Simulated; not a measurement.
## Geometry relaxation, with input and output: Ca₆IO₆ (part 1 of 4)

- system: Ca₆IO₆ (slab, 26 atoms in the cell)
- method: DFT PBE+D3(BJ), scalar-relativistic, plane waves, PAW, no spin polarisation

The structure derives from an entry of the Crystallography Open Database. The input holds or restrains some coordinates. Forces given for the steps count only the free coordinates. It belongs to a series of runs on one base structure; here: 1 I2 a cell, upright, over a hollow Ca-Ca-Ca site. Figures and captions count atoms from 1; the log counts them from 0 in places.

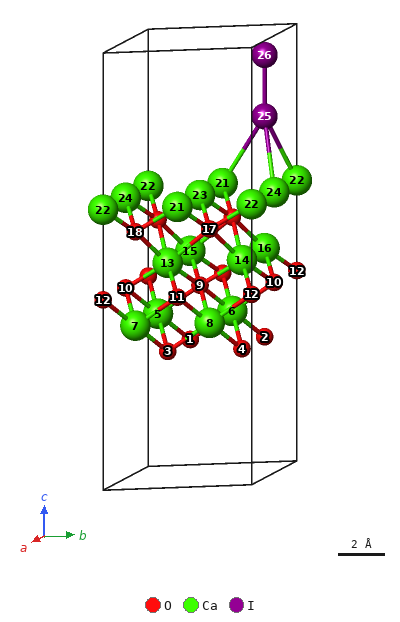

*The starting structure (ball-and-stick view of the cell of the calculation, with the vacuum cut short, seen slightly off an axis; atoms are numbered from 1 in the order of the input). An atom can appear more than once, as a periodic image.*

Input
```yaml
crystal:
  lattice:
    - [6.7646985745, 0.0, 0.0]
    - [-3.3823492873, 5.8584008145, 0.0]
    - [0.0, 0.0, 27.6681915714]
  atoms:
    - { symbol: O, position: [0.1666666667, 0.3333333333, 0.2891406899] }
    - { symbol: O, position: [0.1666666667, 0.8333333333, 0.2891406899] }
    - { symbol: O, position: [0.6666666667, 0.3333333333, 0.2891406899] }
    - { symbol: O, position: [0.6666666667, 0.8333333333, 0.2891406899] }
    - { symbol: Ca, position: [0.3333333333, 0.1666666667, 0.3390477578] }
    - { symbol: Ca, position: [0.3333333333, 0.6666666667, 0.3390477578] }
    - { symbol: Ca, position: [0.8333333333, 0.1666666667, 0.3390477578] }
    - { symbol: Ca, position: [0.8333333333, 0.6666666667, 0.3390477578] }
    - { symbol: O, position: [0.5, 0.5, 0.3889548257] }
    - { symbol: O, position: [0.5, 0.0, 0.3889548257] }
    - { symbol: O, position: [0.0, 0.5, 0.3889548257] }
    - { symbol: O, position: [0.0, 0.0, 0.3889548257] }
    - { symbol: Ca, position: [0.6666666667, 0.3333333333, 0.4333802894] }
    - { symbol: Ca, position: [0.6666666667, 0.8333333333, 0.4333802894] }
    - { symbol: Ca, position: [0.1666666667, 0.3333333333, 0.4333802894] }
    - { symbol: Ca, position: [0.1666666667, 0.8333333333, 0.4333802894] }
    - { symbol: O, position: [0.8333333333, 0.6666666667, 0.491805964] }
    - { symbol: O, position: [0.8333333333, 0.1666666667, 0.491805964] }
    - { symbol: O, position: [0.3333333333, 0.6666666667, 0.491805964] }
    - { symbol: O, position: [0.3333333333, 0.1666666667, 0.491805964] }
    - { symbol: Ca, position: [0.0, 0.5, 0.5357156048] }
    - { symbol: Ca, position: [0.0, 0.0, 0.5357156048] }
    - { symbol: Ca, position: [0.5, 0.5, 0.5357156048] }
    - { symbol: Ca, position: [0.5, 0.0, 0.5357156048] }
    - { symbol: I, position: [0.1666666667, 0.8333333333, 0.6477576222] }
    - { symbol: I, position: [0.1666666667, 0.8333333333, 0.7476557305] }
basis:
  ecutwfc: 420
kpoints:
  mp_grid: { grid: [3, 3, 1] }
hamiltonian:
  xc: pbe
  dispersion: d3bj
scf:
  occupations: { method: gaussian, width: 0.05 }
output:
  forces: true
  eigenvalues: true
  write_density: true
  write_potential: true
  elf: true
  volumetric_format: npy
relax:
  adjacent_minimum: "off"
  f_tol: 0.04
  max_steps: 100
  constraints: [{ sites: [0, 1, 2, 3, 4, 5, 6, 7, 8, 9, 10, 11] }]
efield:
  axis: 3
  dipole_correction: true
  ramp_width: 0.04
```

Run on 4 threads of Arm Neoverse V1, 24 GiB of memory available, shared host.

Launched with:
```bash
dft run input.yaml --threads 4 --pin off --max-ram 10240MiB --backend cpu --events-out ev --progress --plain --runs-dir out
```

Output
```
Engine: dft, aarch64-unknown-linux-gnu
Pseudopotentials: kind: paw
Pseudopotential: O, paw, valence charge 6, recommended cutoff 420 eV (normal), O.paw
Pseudopotential: Ca, paw, valence charge 10, recommended cutoff 420 eV (normal), Ca.paw
Pseudopotential: I, paw, valence charge 17, recommended cutoff 420 eV (normal), I.paw
Functional definition: PBE
  parameter kappa = 0.804
  parameter beta = 0.06672455060314922
  exchange = pbe_x(kappa = kappa, mu = beta*pi^2/3)
  correlation = pbe_c(beta = beta)
Crystal: 26 atoms, lattice volume = 1096.499 Å³
Basis set: ecut = 420 eV, 21501 PW (Γ), exchange–correlation on 96×96×384 points (8 copies of the dense FFT grid, shifted against one another)
Bands: 139, of which v1, the nominal top of the filled ones, is band 113 counted from 1 (112 counted from 0)
Symmetry: 6 space group operations
Space group: P3m1 (ITA 156), of the structure as read, at distance tolerance 1.0e-4 Å
k-points: 3 of 9 (time reversal used)
Non-local potential: O, projectors of the file, l = 0: 2, l = 1: 2, l = 2: 1
Non-local potential: Ca, projectors of the file, l = 0: 3, l = 1: 2, l = 2: 2
Non-local potential: I, projectors of the file, l = 0: 2, l = 1: 2, l = 2: 2, l = 3: 2
PAW form: soft (Blöchl's): semilocal exchange-correlation on the pseudo side does not see the compensation charge
PAW one-centre angular grid: O, 110 points (default); XC on 64 Gauss nodes
PAW one-centre angular grid: Ca, 110 points (default); XC on 64 Gauss nodes
PAW one-centre angular grid: I, 590 points (default); XC on 64 Gauss nodes
Initial density: superposition of atomic densities (neutral atoms: chi_scale 0, normalization atom), corrected by the library's trained network
Initial wavefunctions: pseudopotential atomic-orbital guess
Functional: x = pbe(κ = 0.804, μ = 0.2195149727645171), c = pbe(β = 0.06672455060314922)
SCF iter   1: F=—  HF=-43663.282903 eV  |F-HF|=—  |Δ(HF+E_count)|=         —  Δρ=2.21e-2  dr2=5.83e1  ethr=1.77e-3  p=0.633 e·Å  D=1.04e-1 V/Å  ΔV_dip=-2.89 eV  dr2_dipole=3.71e1  V_vac-E_F(+/−)=6.57/9.46 eV  ⟨swp⟩=12.3  Hψ=2579  notcnv=0  defer=38
efield: sawtooth ramp at fractional position 0.9984 (placed from the atoms, in the widest stretch of the axis that holds none; the zero of the levels goes with the place), width 0.0400; the density the first Hamiltonian is built on has a dipole p = 0.633 e·Å; the dipole correction subtracts the counter field D = 1.04e-1 V/Å, which shifts the + side's vacuum level by -2.89 eV against the − side's; the planar-averaged density in the ramp window peaks in size at 2.5e-5 e/Å³
preconditioner: auto → LDOS  [metal: Δε(μ)=0.024 eV  Ē_g=8.061 eV  σ=0.050 eV  W_gap=0.26  n_scr=162 (ndim 8)  ℏωp=11.3 eV  f_vac=0.553  D(μ)=32.28/eV (n_scr^D=242)  β→1.0]
SCF iter   2: F=—  HF=-43662.458004 eV  |F-HF|=—  |Δ(HF+E_count)|=   8.25e-1  Δρ=1.18e-2  dr2=1.40e1  ethr=1.77e-3  p=0.711 e·Å  D=1.17e-1 V/Å  ΔV_dip=-3.25 eV  dr2_dipole=9.02e0  V_vac-E_F(+/−)=6.23/9.48 eV  ⟨swp⟩=2.0  Hψ=496  notcnv=0  defer=60
SCF iter   3: F=—  HF=-43662.479777 eV  |F-HF|=—  |Δ(HF+E_count)|=   2.18e-2  Δρ=1.08e-2  dr2=1.03e1  ethr=1.77e-3  p=0.789 e·Å  D=1.30e-1 V/Å  ΔV_dip=-3.60 eV  dr2_dipole=3.97e0  V_vac-E_F(+/−)=5.95/9.55 eV  ⟨swp⟩=2.0  Hψ=497  notcnv=0  defer=60
SCF iter   4: F=—  HF=-43662.400027 eV  |F-HF|=—  |Δ(HF+E_count)|=   7.97e-2  Δρ=5.78e-3  dr2=4.22e0  ethr=1.77e-3  p=0.773 e·Å  D=1.28e-1 V/Å  ΔV_dip=-3.53 eV  dr2_dipole=2.94e0  V_vac-E_F(+/−)=5.98/9.51 eV  ⟨swp⟩=1.0  Hψ=480  notcnv=0  defer=40
SCF iter   5: F=—  HF=-43662.405173 eV  |F-HF|=—  |Δ(HF+E_count)|=   5.15e-3  Δρ=5.85e-3  dr2=4.07e0  ethr=1.77e-3  p=0.812 e·Å  D=1.34e-1 V/Å  ΔV_dip=-3.71 eV  dr2_dipole=1.75e0  V_vac-E_F(+/−)=5.86/9.56 eV  ⟨swp⟩=1.0  Hψ=361  notcnv=0  defer=40
SCF iter   6: F=—  HF=-43662.387676 eV  |F-HF|=—  |Δ(HF+E_count)|=   1.75e-2  Δρ=1.97e-3  dr2=3.38e-1  ethr=1.77e-3  p=0.805 e·Å  D=1.33e-1 V/Å  ΔV_dip=-3.68 eV  dr2_dipole=6.64e-2  V_vac-E_F(+/−)=5.86/9.54 eV  ⟨swp⟩=1.0  Hψ=361  notcnv=0  defer=40
SCF iter   7: F=—  HF=-43662.387696 eV  |F-HF|=—  |Δ(HF+E_count)|=   2.03e-5  Δρ=3.52e-3  dr2=1.01e-1  ethr=1.49e-4  p=0.809 e·Å  D=1.33e-1 V/Å  ΔV_dip=-3.69 eV  dr2_dipole=3.49e-2  V_vac-E_F(+/−)=5.83/9.53 eV  ⟨swp⟩=1.0  Hψ=361  notcnv=0  defer=56
SCF iter   8: F=—  HF=-43662.384325 eV  |F-HF|=—  |Δ(HF+E_count)|=   3.37e-3  Δρ=1.59e-3  dr2=9.02e-2  ethr=4.46e-5  p=0.815 e·Å  D=1.34e-1 V/Å  ΔV_dip=-3.72 eV  dr2_dipole=2.18e-2  V_vac-E_F(+/−)=5.81/9.53 eV  ⟨swp⟩=2.0  Hψ=366  notcnv=0  defer=56
SCF iter   9: F=—  HF=-43662.384606 eV  |F-HF|=—  |Δ(HF+E_count)|=   2.81e-4  Δρ=1.26e-3  dr2=5.26e-2  ethr=3.99e-5  p=0.817 e·Å  D=1.35e-1 V/Å  ΔV_dip=-3.73 eV  dr2_dipole=1.22e-2  V_vac-E_F(+/−)=5.80/9.53 eV  ⟨swp⟩=1.3  Hψ=481  notcnv=0  defer=55
SCF iter  10: F=—  HF=-43662.384035 eV  |F-HF|=—  |Δ(HF+E_count)|=   5.71e-4  Δρ=6.95e-4  dr2=6.81e-3  ethr=2.33e-5  p=0.819 e·Å  D=1.35e-1 V/Å  ΔV_dip=-3.74 eV  dr2_dipole=2.85e-3  V_vac-E_F(+/−)=5.79/9.53 eV  ⟨swp⟩=1.0  Hψ=362  notcnv=0  defer=55
SCF iter  11: F=—  HF=-43662.384161 eV  |F-HF|=—  |Δ(HF+E_count)|=   1.26e-4  Δρ=2.89e-4  dr2=1.90e-3  ethr=3.02e-6  p=0.821 e·Å  D=1.36e-1 V/Å  ΔV_dip=-3.75 eV  dr2_dipole=4.01e-4  V_vac-E_F(+/−)=5.78/9.53 eV  ⟨swp⟩=2.0  Hψ=471  notcnv=0  defer=55
SCF iter  12: F=—  HF=-43662.384186 eV  |F-HF|=—  |Δ(HF+E_count)|=   2.56e-5  Δρ=2.29e-4  dr2=2.33e-3  ethr=8.39e-7  p=0.823 e·Å  D=1.36e-1 V/Å  ΔV_dip=-3.76 eV  dr2_dipole=1.07e-3  V_vac-E_F(+/−)=5.78/9.53 eV  ⟨swp⟩=2.0  Hψ=424  notcnv=0  defer=55
SCF iter  13: F=—  HF=-43662.384225 eV  |F-HF|=—  |Δ(HF+E_count)|=   3.90e-5  Δρ=1.12e-4  dr2=2.77e-4  ethr=8.39e-7  p=0.824 e·Å  D=1.36e-1 V/Å  ΔV_dip=-3.76 eV  dr2_dipole=2.64e-6  V_vac-E_F(+/−)=5.77/9.53 eV  ⟨swp⟩=2.0  Hψ=381  notcnv=0  defer=55
SCF iter  14: F=—  HF=-43662.384269 eV  |F-HF|=—  |Δ(HF+E_count)|=   4.41e-5  Δρ=8.54e-5  dr2=2.73e-4  ethr=1.23e-7  p=0.824 e·Å  D=1.36e-1 V/Å  ΔV_dip=-3.76 eV  dr2_dipole=9.28e-5  V_vac-E_F(+/−)=5.77/9.53 eV  ⟨swp⟩=2.3  Hψ=490  notcnv=0  defer=55
SCF iter  15: F=—  HF=-43662.384309 eV  |F-HF|=—  |Δ(HF+E_count)|=   3.93e-5  Δρ=5.99e-5  dr2=9.48e-5  ethr=1.21e-7  p=0.824 e·Å  D=1.36e-1 V/Å  ΔV_dip=-3.76 eV  dr2_dipole=2.00e-5  V_vac-E_F(+/−)=5.77/9.53 eV  ⟨swp⟩=2.0  Hψ=419  notcnv=0  defer=55
SCF iter  16: F=-43662.384316 eV  HF=-43662.384315 eV  |F-HF|=2.95e-7  |Δ(HF+E_count)|=   6.49e-6  Δρ=3.42e-5  dr2=1.77e-5  ethr=1.77e-8  p=0.824 e·Å  D=1.36e-1 V/Å  ΔV_dip=-3.76 eV  dr2_dipole=1.21e-7  V_vac-E_F(+/−)=5.77/9.53 eV  ⟨swp⟩=33.7  Hψ=5647  notcnv=0
SCF 1 converged in 16 iterations: F = -43662.384316 eV  dr2 = 1.77e-5
  greatest PAW one-centre occupation: 0.999 electrons in one spin orbital (limit 2), on the I atom at site 25 (counted from 0), in its partial waves of l = 2
relax step   1: F+E_penalty+E_count = -43662.38431552 eV  Δ(F+E_penalty+E_count) = +0.000e0 eV  max|allowed force component| = 2.449e0 eV/Å  Δτ_max = 0.0000 Å  (16 SCF iters, dr2 threshold 4.00e-5 eV, accepted)
Initial density: handed on by an earlier stage of this run
Initial wavefunctions: those handed on with the density
iter 1 solved again at ethr=2.64e-3 eV; its pass at ethr=3.10e-3 eV (dr2=5.96e0 eV) is discarded
SCF iter   1: F=—  HF=-43663.071815 eV  |F-HF|=—  |Δ(HF+E_count)|=         —  Δρ=7.25e-3  dr2=5.97e0  ethr=2.64e-3  p=0.824 e·Å  D=1.36e-1 V/Å  ΔV_dip=-3.76 eV  dr2_dipole=4.73e0  V_vac-E_F(+/−)=5.79/9.55 eV  ⟨swp⟩=1.0  Hψ=1378  notcnv=0  defer=37
efield: sawtooth ramp at fractional position 0.9984 (handed on by an earlier solve), width 0.0400; the density the first Hamiltonian is built on has a dipole p = 0.824 e·Å; the dipole correction subtracts the counter field D = 1.36e-1 V/Å, which shifts the + side's vacuum level by -3.76 eV against the − side's; the planar-averaged density in the ramp window peaks in size at 1.8e-6 e/Å³
preconditioner: auto → LDOS  [metal: Δε(μ)=0.033 eV  Ē_g=6.828 eV  σ=0.050 eV  W_gap=0.36  n_scr=162 (ndim 8)  ℏωp=10.9 eV  f_vac=0.555  D(μ)=48.65/eV (n_scr^D=378)  β→1.0]
SCF iter   2: F=—  HF=-43674.585910 eV  |F-HF|=—  |Δ(HF+E_count)|=    1.15e1  Δρ=4.34e-2  dr2=2.85e2  ethr=2.64e-3  p=0.030 e·Å  D=4.96e-3 V/Å  ΔV_dip=-0.14 eV  dr2_dipole=2.02e2  V_vac-E_F(+/−)=8.75/8.88 eV  ⟨swp⟩=3.0  Hψ=1008  notcnv=0  defer=48  recentre
SCF iter   3: F=—  HF=-43663.072560 eV  |F-HF|=—  |Δ(HF+E_count)|=    1.15e1  Δρ=6.33e-3  dr2=5.07e0  ethr=2.64e-3  p=0.829 e·Å  D=1.37e-1 V/Å  ΔV_dip=-3.78 eV  dr2_dipole=4.08e0  V_vac-E_F(+/−)=5.76/9.54 eV  ⟨swp⟩=2.7  Hψ=635  notcnv=0  defer=39
SCF iter   4: F=—  HF=-43662.888617 eV  |F-HF|=—  |Δ(HF+E_count)|=   1.84e-1  Δρ=4.60e-3  dr2=2.71e0  ethr=2.24e-3  p=0.751 e·Å  D=1.24e-1 V/Å  ΔV_dip=-3.43 eV  dr2_dipole=2.17e0  V_vac-E_F(+/−)=6.11/9.54 eV  ⟨swp⟩=1.0  Hψ=480  notcnv=0  defer=44
SCF iter   5: F=—  HF=-43662.981989 eV  |F-HF|=—  |Δ(HF+E_count)|=   9.34e-2  Δρ=1.10e-2  dr2=1.29e1  ethr=1.20e-3  p=0.661 e·Å  D=1.09e-1 V/Å  ΔV_dip=-3.02 eV  dr2_dipole=8.55e0  V_vac-E_F(+/−)=6.47/9.49 eV  ⟨swp⟩=1.0  Hψ=440  notcnv=0  defer=50  recentre
SCF iter   6: F=—  HF=-43662.941753 eV  |F-HF|=—  |Δ(HF+E_count)|=   4.02e-2  Δρ=1.07e-2  dr2=1.21e1  ethr=1.20e-3  p=0.659 e·Å  D=1.09e-1 V/Å  ΔV_dip=-3.01 eV  dr2_dipole=8.43e0  V_vac-E_F(+/−)=6.49/9.50 eV  ⟨swp⟩=1.7  Hψ=403  notcnv=0  defer=50
SCF iter   7: F=—  HF=-43662.829851 eV  |F-HF|=—  |Δ(HF+E_count)|=   1.12e-1  Δρ=2.82e-3  dr2=8.29e-1  ethr=1.20e-3  p=0.709 e·Å  D=1.17e-1 V/Å  ΔV_dip=-3.24 eV  dr2_dipole=6.32e-1  V_vac-E_F(+/−)=6.30/9.54 eV  ⟨swp⟩=2.0  Hψ=374  notcnv=0  defer=50
SCF iter   8: F=—  HF=-43662.831519 eV  |F-HF|=—  |Δ(HF+E_count)|=   1.67e-3  Δρ=3.87e-3  dr2=1.86e0  ethr=3.67e-4  p=0.716 e·Å  D=1.18e-1 V/Å  ΔV_dip=-3.27 eV  dr2_dipole=1.43e0  V_vac-E_F(+/−)=6.27/9.54 eV  ⟨swp⟩=2.0  Hψ=570  notcnv=0  defer=55
SCF iter   9: F=—  HF=-43662.829067 eV  |F-HF|=—  |Δ(HF+E_count)|=   2.45e-3  Δρ=2.15e-3  dr2=5.88e-1  ethr=3.67e-4  p=0.715 e·Å  D=1.18e-1 V/Å  ΔV_dip=-3.26 eV  dr2_dipole=4.64e-1  V_vac-E_F(+/−)=6.27/9.54 eV  ⟨swp⟩=2.0  Hψ=461  notcnv=0  defer=55
SCF iter  10: F=—  HF=-43662.823596 eV  |F-HF|=—  |Δ(HF+E_count)|=   5.47e-3  Δρ=3.87e-3  dr2=1.82e0  ethr=2.60e-4  p=0.702 e·Å  D=1.16e-1 V/Å  ΔV_dip=-3.21 eV  dr2_dipole=1.20e0  V_vac-E_F(+/−)=6.34/9.54 eV  ⟨swp⟩=2.0  Hψ=415  notcnv=0  defer=56  recentre
SCF iter  11: F=—  HF=-43662.823996 eV  |F-HF|=—  |Δ(HF+E_count)|=   4.01e-4  Δρ=2.62e-3  dr2=7.16e-1  ethr=2.60e-4  p=0.710 e·Å  D=1.17e-1 V/Å  ΔV_dip=-3.24 eV  dr2_dipole=5.65e-1  V_vac-E_F(+/−)=6.29/9.54 eV  ⟨swp⟩=1.0  Hψ=401  notcnv=0  defer=56
SCF iter  12: F=—  HF=-43662.819295 eV  |F-HF|=—  |Δ(HF+E_count)|=   4.70e-3  Δρ=2.12e-3  dr2=5.56e-1  ethr=2.60e-4  p=0.691 e·Å  D=1.14e-1 V/Å  ΔV_dip=-3.15 eV  dr2_dipole=3.60e-1  V_vac-E_F(+/−)=6.37/9.52 eV  ⟨swp⟩=1.0  Hψ=440  notcnv=0  defer=56
SCF iter  13: F=—  HF=-43662.817708 eV  |F-HF|=—  |Δ(HF+E_count)|=   1.59e-3  Δρ=7.94e-4  dr2=8.09e-2  ethr=2.46e-4  p=0.693 e·Å  D=1.14e-1 V/Å  ΔV_dip=-3.16 eV  dr2_dipole=5.11e-2  V_vac-E_F(+/−)=6.36/9.53 eV  ⟨swp⟩=1.0  Hψ=361  notcnv=0  defer=56
SCF iter  14: F=—  HF=-43662.817488 eV  |F-HF|=—  |Δ(HF+E_count)|=   2.20e-4  Δρ=1.07e-4  dr2=2.96e-4  ethr=3.58e-5  p=0.694 e·Å  D=1.15e-1 V/Å  ΔV_dip=-3.17 eV  dr2_dipole=1.10e-4  V_vac-E_F(+/−)=6.36/9.53 eV  ⟨swp⟩=1.7  Hψ=455  notcnv=0  defer=56
SCF iter  15: F=-43662.817403 eV  HF=-43662.817433 eV  |F-HF|=3.04e-5  |Δ(HF+E_count)|=   5.48e-5  Δρ=5.58e-5  dr2=7.04e-5  ethr=4.42e-8  p=0.694 e·Å  D=1.15e-1 V/Å  ΔV_dip=-3.17 eV  dr2_dipole=4.72e-6  V_vac-E_F(+/−)=6.36/9.53 eV  ⟨swp⟩=23.3  Hψ=4751  notcnv=0
SCF 2 converged in 15 iterations: F = -43662.817403 eV  dr2 = 7.04e-5
relax step   2: F+E_penalty+E_count = -43662.81740267 eV  Δ(F+E_penalty+E_count) = -4.331e-1 eV  max|allowed force component| = 1.737e0 eV/Å  Δτ_max = 0.1941 Å  (15 SCF iters, dr2 threshold 1.00e-4 eV, accepted)
[... from here on the SCF iterations and repeated set-up lines of each step are left out, up to the last step ...]
SCF 3 converged in 19 iterations: F = -43663.114518 eV  dr2 = 1.12e-5
relax step   3: F+E_penalty+E_count = -43663.11451796 eV  Δ(F+E_penalty+E_count) = -2.971e-1 eV  max|allowed force component| = 1.232e0 eV/Å  Δτ_max = 0.1955 Å  (19 SCF iters, dr2 threshold 1.00e-4 eV, accepted)
SCF 4 converged in 15 iterations: F = -43663.296575 eV  dr2 = 3.85e-5
relax step   4: F+E_penalty+E_count = -43663.29657497 eV  Δ(F+E_penalty+E_count) = -1.821e-1 eV  max|allowed force component| = 6.479e-1 eV/Å  Δτ_max = 0.1948 Å  (15 SCF iters, dr2 threshold 1.00e-4 eV, accepted)
SCF 5 converged in 13 iterations: F = -43663.376194 eV  dr2 = 4.17e-6
relax step   5: F+E_penalty+E_count = -43663.37619425 eV  Δ(F+E_penalty+E_count) = -7.962e-2 eV  max|allowed force component| = 1.282e-1 eV/Å  Δτ_max = 0.1995 Å  (13 SCF iters, dr2 threshold 1.00e-4 eV, accepted)
SCF 6 converged in 18 iterations: F = -43663.354378 eV  dr2 = 8.32e-8
relax step   6: F+E_penalty+E_count = -43663.35437812 eV  Δ(F+E_penalty+E_count) = +2.182e-2 eV  max|allowed force component| = 4.567e-1 eV/Å  Δτ_max = 0.0752 Å  (18 SCF iters, rejected (line search))
SCF 7 converged in 17 iterations: F = -43663.385147 eV  dr2 = 7.55e-8
relax step   7: F+E_penalty+E_count = -43663.38514726 eV  Δ(F+E_penalty+E_count) = -8.953e-3 eV  max|allowed force component| = 1.469e-1 eV/Å  Δτ_max = 0.0376 Å  (17 SCF iters, accepted)
```

Run time: the PBE+D3(BJ) relaxation behind this (26 atoms in its input) took 3.5 min of wall time on 4 threads of Arm Neoverse V1. The machine was shared, and the program was a development build.
